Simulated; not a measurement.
# Li3LaBi2: densities and their differences, part 2 of 2

Aim: see in Li3LaBi2 how the density differs from that of free atoms, which states sit where, how the density follows a moved atom, where a hole goes and where an added electron goes. The geometry is as listed and is not relaxed.

DFT r2SCAN, scalar-relativistic, plane waves, PAW. Earlier steps stand in the parts before.

**5. Moving Li2 by 0.15 Å**

The shift is (0.000, 0.150, 0.000) Å; all periodic copies of the atom move with it.

Input file input.yaml:

```yaml
crystal:
  lattice:
    - [4.701, 0.0, 0.0]
    - [-2.3505, 4.0711854232, 0.0]
    - [0.0, 0.0, 7.5431]
  atoms:
    - { symbol: Li, position: [0.3333333333, 0.6666666667, 0.646] }
    - { symbol: Li, position: [0.6850888195, 0.3701776389, 0.354] }
    - { symbol: Li, position: [0.0, 0.0, 0.5] }
    - { symbol: La, position: [0.0, 0.0, 0.0] }
    - { symbol: Bi, position: [0.3333333333, 0.6666666667, 0.25575] }
    - { symbol: Bi, position: [0.6666666667, 0.3333333333, 0.74425] }
basis:
  ecutwfc: 500
  fft_grid_basis: typed
kpoints:
  mp_grid: { grid: [9, 9, 6] }
hamiltonian:
  xc: r2scan
  pseudopotentials: { kind: paw }
scf:
  occupations: { method: gaussian, width: 0.05 }
output:
  forces: true
  stress: true
  eigenvalues: true
  bader: true
  write_density: true
  volumetric_format: npy
```

Command:

```bash
$ dft run input.yaml --threads 2 --pin off --max-ram 4096MiB --backend cpu --events-out ev --progress --plain --runs-dir out
```

The program printed, cut to the lines that bear on the results:

```text
Warning: RAYON_NUM_THREADS=2 ignored (pool sized by the plan → 2); use --threads N
[...]
Pseudopotentials: kind: paw
Pseudopotential: Li, paw, valence charge 3, recommended cutoff 500 eV (meta_gga), Li.paw
Pseudopotential: La, paw, valence charge 11, recommended cutoff 500 eV (meta_gga), La.paw
Pseudopotential: Bi, paw, valence charge 15, recommended cutoff 500 eV (meta_gga), Bi.paw
Functional definition: r2SCAN
[...]
Crystal: 6 atoms, lattice volume = 144.365 Å³
Basis set: ecut = 500 eV, 3693 PW (Γ), exchange–correlation on 144×144×240 points (64 copies of the dense FFT grid, shifted against one another)
Bands: 31, of which v1, the nominal top of the filled ones, is band 25 counted from 1 (24 counted from 0)
Symmetry: 2 space group operations
Space group: Cm (ITA 8), of the structure as read, at distance tolerance 5.2e-5 Å
k-points: 140 of 486 (time reversal used)
[...]
E sigma→0 (E₀):  -31707.467847 eV
Fermi energy:    8.530734 eV
[...]
--- Forces (eV/Å), atoms counted from 1 ---
  atom   1  Li    -0.00000000     0.00374017    -0.06213774
  atom   2  Li     0.00000000    -0.40718415     0.08300998
  atom   3  Li     0.00000000     0.10174175     0.00718993
  atom   4  La    -0.00000000     0.02279234    -0.00688025
  atom   5  Bi     0.00000000     0.26908409     0.06219480
  atom   6  Bi    -0.00000000     0.00983155    -0.08338154
[...]
--- Stress (GPa, compression-positive) ---
        1.090013       0.000000       0.000000
        0.000000       1.027105      -0.041539
        0.000000      -0.041540       0.888615
  P = ⅓ Tr σ = 1.0019 GPa (10.019 kbar)
--- Band table (eV; the first three rows and the last of 140) ---
[...]
--- Bader charges: 6 sites ---
  site symbol  charge [e]  shift [e]
     0     Li      0.8527     0.0004
     1     Li      0.8522     0.0005
     2     Li      0.8753     0.0003
     3     La      1.5408     0.0000
     4     Bi     -2.0605     0.0006
     5     Bi     -2.0605     0.0006
  estimated error of the sums over rays = 7.6e-4 e
```

Run time: 2.4 min. Hardware: 2 threads of Arm Neoverse N1, shared host; peak memory 1 GiB.

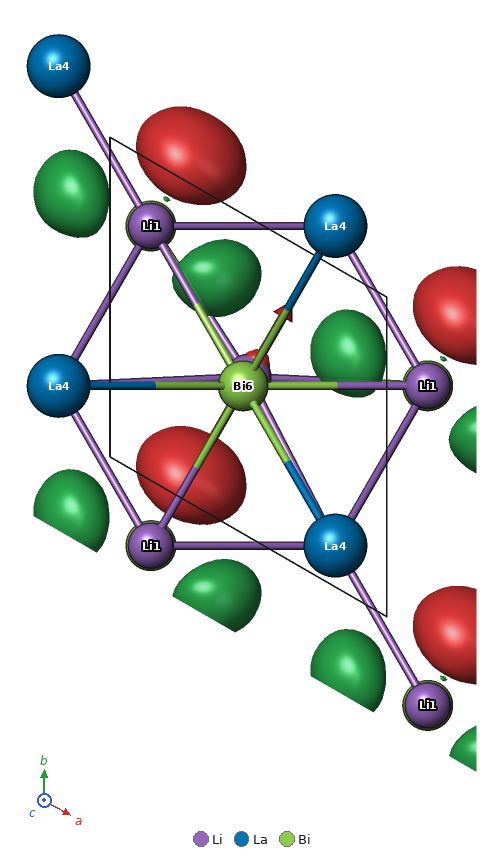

Li2 was moved by 0.15 Å along [1 2 0] (arrow, not to scale). Change of the density less the rigid motion of the neutral atom's own density: green surfaces at +0.003 and red ones at −0.003 e/Å³, in the cell of the calculation (origin moved) seen along the c axis.

**Describe the electronic response.**

About 0.04 e is rearranged in the cell. The largest gain outside the cores, 0.006 e/Å³, lies 1.2 Å from a Bi nucleus, and the largest loss, 0.008 e/Å³, 1.2 Å from a Bi nucleus.

**How strongly is the atom pulled back?**

The force on it changes by 0.41 eV/Å along the move, against it: a stiffness of about 2.7 eV/Å² for this sublattice shift.

**6. Removing 0.2 electron a cell**

A uniform background keeps the cell neutral, and the atoms stay fixed.

Input file input.yaml:

```yaml
crystal:
  lattice:
    - [4.701, 0.0, 0.0]
    - [-2.3505, 4.0711854232, 0.0]
    - [0.0, 0.0, 7.5431]
  atoms:
    - { symbol: Li, position: [0.3333333333, 0.6666666667, 0.646] }
    - { symbol: Li, position: [0.6666666667, 0.3333333333, 0.354] }
    - { symbol: Li, position: [0.0, 0.0, 0.5] }
    - { symbol: La, position: [0.0, 0.0, 0.0] }
    - { symbol: Bi, position: [0.3333333333, 0.6666666667, 0.25575] }
    - { symbol: Bi, position: [0.6666666667, 0.3333333333, 0.74425] }
total_charge: 0.2
basis:
  ecutwfc: 500
  fft_grid_basis: typed
kpoints:
  mp_grid: { grid: [9, 9, 6] }
hamiltonian:
  xc: r2scan
  pseudopotentials: { kind: paw }
scf:
  occupations: { method: gaussian, width: 0.05 }
output:
  forces: true
  stress: true
  eigenvalues: true
  bader: true
  write_density: true
  volumetric_format: npy
```

Command:

```bash
$ dft run input.yaml --threads 2 --pin off --max-ram 4096MiB --backend cpu --events-out ev --progress --plain --runs-dir out
```

The program printed, cut to the lines that bear on the results:

```text
Warning: RAYON_NUM_THREADS=2 ignored (pool sized by the plan → 2); use --threads N
[...]
[... 5 set-up lines as earlier in the session ...]
[...]
Crystal: 6 atoms, lattice volume = 144.365 Å³
Basis set: ecut = 500 eV, 3693 PW (Γ), exchange–correlation on 144×144×240 points (64 copies of the dense FFT grid, shifted against one another)
Bands: 31, of which v1, the nominal top of the filled ones, is band 25 counted from 1 (24 counted from 0)
[... 2 set-up lines as earlier in the session ...]
k-points: 62 of 486
[...]
Entropy (-TS):   -0.001539 eV (-0.257 meV/atom)
Fermi energy:    7.915184 eV
[...]
--- Forces (eV/Å), atoms counted from 1 ---
  atom   1  Li    -0.00000000     0.00000000    -0.05226597
  atom   2  Li     0.00000000    -0.00000000     0.05226597
  atom   3  Li    -0.00000000     0.00000000     0.00000000
  atom   4  La    -0.00000000    -0.00000000     0.00000000
  atom   5  Bi    -0.00000000    -0.00000000     0.09172076
  atom   6  Bi     0.00000000     0.00000000    -0.09172076
[...]
--- Stress (GPa, compression-positive) ---
        1.914580       0.000000       0.000000
        0.000000       1.914580      -0.000000
        0.000000      -0.000000       1.667037
  P = ⅓ Tr σ = 1.8321 GPa (18.321 kbar)
--- Band table (eV; the first three rows and the last of 62) ---
[...]
--- Bader charges: 6 sites ---
  site symbol  charge [e]  shift [e]
     0     Li      0.8542     0.0004
     1     Li      0.8542     0.0004
     2     Li      0.8776     0.0002
     3     La      1.5643     0.0000
     4     Bi     -1.9753     0.0006
     5     Bi     -1.9750     0.0006
  estimated error of the sums over rays = 7.7e-4 e
```

It took 64 s on 2 threads of Arm Neoverse N1, shared host; peak memory 0.9 GiB.

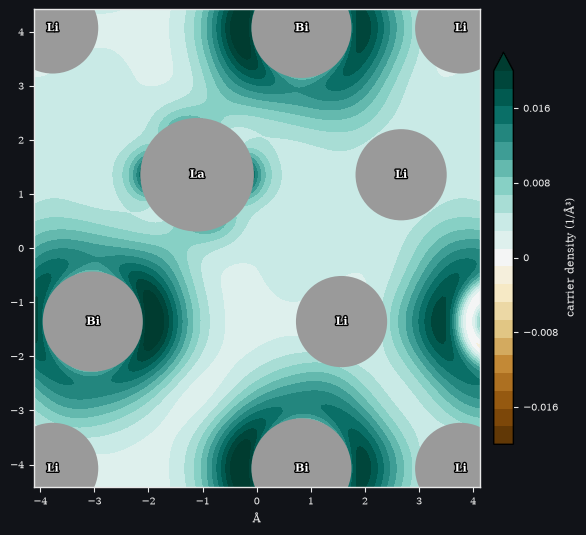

Where the hole sits when 0.2 electron is taken from the 6-atom cell (uniform compensating background, atoms fixed); the change of density for each carrier, counted positive where the carrier is: a map on the (110) plane of the conventional cell, with grey discs over the atomic cores.

**Where does the doped charge go?**

- In space (atomic cells sized by Bader volumes, not orbital character) the change of density that the hole brings, screening included, divides as Bi about 80 %, La about 15 % and Li little; this need not match the band edge's orbital character.
- Outside the cores it is densest 1.2 Å from a Bi nucleus.
- There is almost no counter-flow of charge.

**7. Adding 0.2 electron a cell**

A uniform background keeps the cell neutral, and the atoms stay fixed.

Input file input.yaml:

```yaml
crystal:
  lattice:
    - [4.701, 0.0, 0.0]
    - [-2.3505, 4.0711854232, 0.0]
    - [0.0, 0.0, 7.5431]
  atoms:
    - { symbol: Li, position: [0.3333333333, 0.6666666667, 0.646] }
    - { symbol: Li, position: [0.6666666667, 0.3333333333, 0.354] }
    - { symbol: Li, position: [0.0, 0.0, 0.5] }
    - { symbol: La, position: [0.0, 0.0, 0.0] }
    - { symbol: Bi, position: [0.3333333333, 0.6666666667, 0.25575] }
    - { symbol: Bi, position: [0.6666666667, 0.3333333333, 0.74425] }
total_charge: -0.2
basis:
  ecutwfc: 500
  fft_grid_basis: typed
kpoints:
  mp_grid: { grid: [9, 9, 6] }
hamiltonian:
  xc: r2scan
  pseudopotentials: { kind: paw }
scf:
  occupations: { method: gaussian, width: 0.05 }
output:
  forces: true
  stress: true
  eigenvalues: true
  bader: true
  write_density: true
  volumetric_format: npy
```

Command:

```bash
$ dft run input.yaml --threads 2 --pin off --max-ram 4096MiB --backend cpu --events-out ev --progress --plain --runs-dir out
```

The program printed, cut to the lines that bear on the results:

```text
Warning: RAYON_NUM_THREADS=2 ignored (pool sized by the plan → 2); use --threads N
[...]
[... 5 set-up lines as earlier in the session ...]
[...]
Crystal: 6 atoms, lattice volume = 144.365 Å³
Basis set: ecut = 500 eV, 3693 PW (Γ), exchange–correlation on 144×144×240 points (64 copies of the dense FFT grid, shifted against one another)
Bands: 32, of which v1, the nominal top of the filled ones, is band 25 counted from 1 (24 counted from 0)
[... 2 set-up lines as earlier in the session ...]
k-points: 62 of 486
[...]
Entropy (-TS):   -0.001890 eV (-0.315 meV/atom)
Fermi energy:    9.009202 eV
[...]
--- Forces (eV/Å), atoms counted from 1 ---
  atom   1  Li    -0.00000000     0.00000000    -0.03391441
  atom   2  Li    -0.00000000    -0.00000000     0.03391441
  atom   3  Li     0.00000000    -0.00000000     0.00000000
  atom   4  La     0.00000000     0.00000000     0.00000000
  atom   5  Bi     0.00000000    -0.00000000     0.15765451
  atom   6  Bi     0.00000000     0.00000000    -0.15765451
[...]
--- Stress (GPa, compression-positive) ---
       -0.174609      -0.000000       0.000000
        0.000000      -0.174609      -0.000000
        0.000000      -0.000000       0.051970
  P = ⅓ Tr σ = -0.0991 GPa (-0.991 kbar)
--- Band table (eV; the first three rows and the last of 62) ---
[...]
--- Bader charges: 6 sites ---
  site symbol  charge [e]  shift [e]
     0     Li      0.8506     0.0005
     1     Li      0.8506     0.0005
     2     Li      0.8722     0.0003
     3     La      1.4725     0.0000
     4     Bi     -2.1230     0.0006
     5     Bi     -2.1229     0.0006
  estimated error of the sums over rays = 6.3e-4 e
```

It took 66 s on 2 threads of Arm Neoverse N1, shared host; peak memory 0.9 GiB.

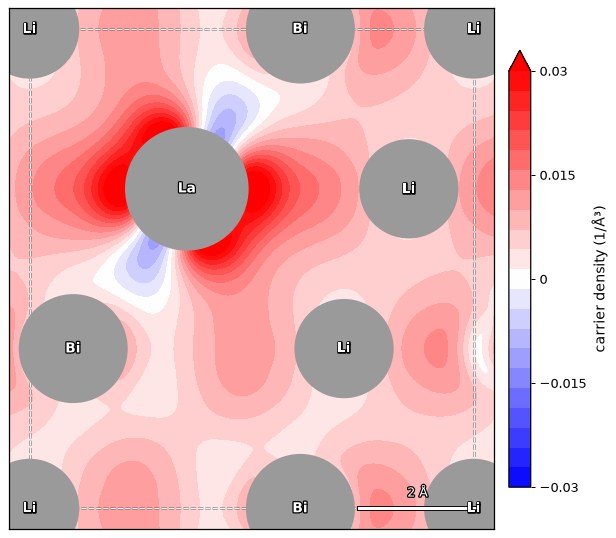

Where the extra electron sits when 0.2 electron is added to the 6-atom cell (uniform compensating background, atoms fixed); the change of density for each carrier, counted positive where the carrier is: a map on the (110) plane of the conventional cell, with grey discs over the atomic cores.

**Where does the doped charge go?**

In space (atomic cells sized by Bader volumes, not orbital character) the change of density that the added electron brings, screening included, divides as Bi about 70 %, La about 25 % and Li little; this need not match the band edge's orbital character. Outside the cores it is densest at the edge of the La core regions. There is almost no counter-flow of charge.

**8. What came out**

What follows sums up all 2 parts.

```
                          quantity                                        value
                   gap on the mesh                                      0.42 eV
                          pressure                                      0.9 GPa
                     Bader charges      Li +0.85 to +0.88, La +1.54, Bi -2.06 e
       the top of the valence band  Bi 6p (80 %), La 4f (10 %) and La 5d (10 %)
 the bottom of the conduction band                La 5d (70 %) and Bi 6p (10 %)
stiffness against the shift of Li2                                    2.7 eV/Å²
```

Bi–Li (2.81 Å): Δρ is +0.03 e/Å³ at the midpoint. Li–Li (2.93 Å): Δρ is −0.01 e/Å³ at the midpoint. In space (atomic cells sized by Bader volumes, not orbital character) the change of density that the hole brings, screening included, divides as Bi about 80 %, La about 15 % and Li little; this need not match the band edge's orbital character. In space (atomic cells sized by Bader volumes, not orbital character) the change of density that the added electron brings, screening included, divides as Bi about 70 %, La about 25 % and Li little; this need not match the band edge's orbital character. Spin-orbit coupling is left out, which matters for the bands of Bi, La.

These are semilocal Kohn-Sham gaps, which aren't the measured quantity. Such gaps usually fall short of the measured ones; spin-orbit coupling, left out here, narrows gaps with Bi, so the two errors partly cancel. In a charged cell the pressure and stress hold a term of the neutralising background, so they aren't those of the solid.
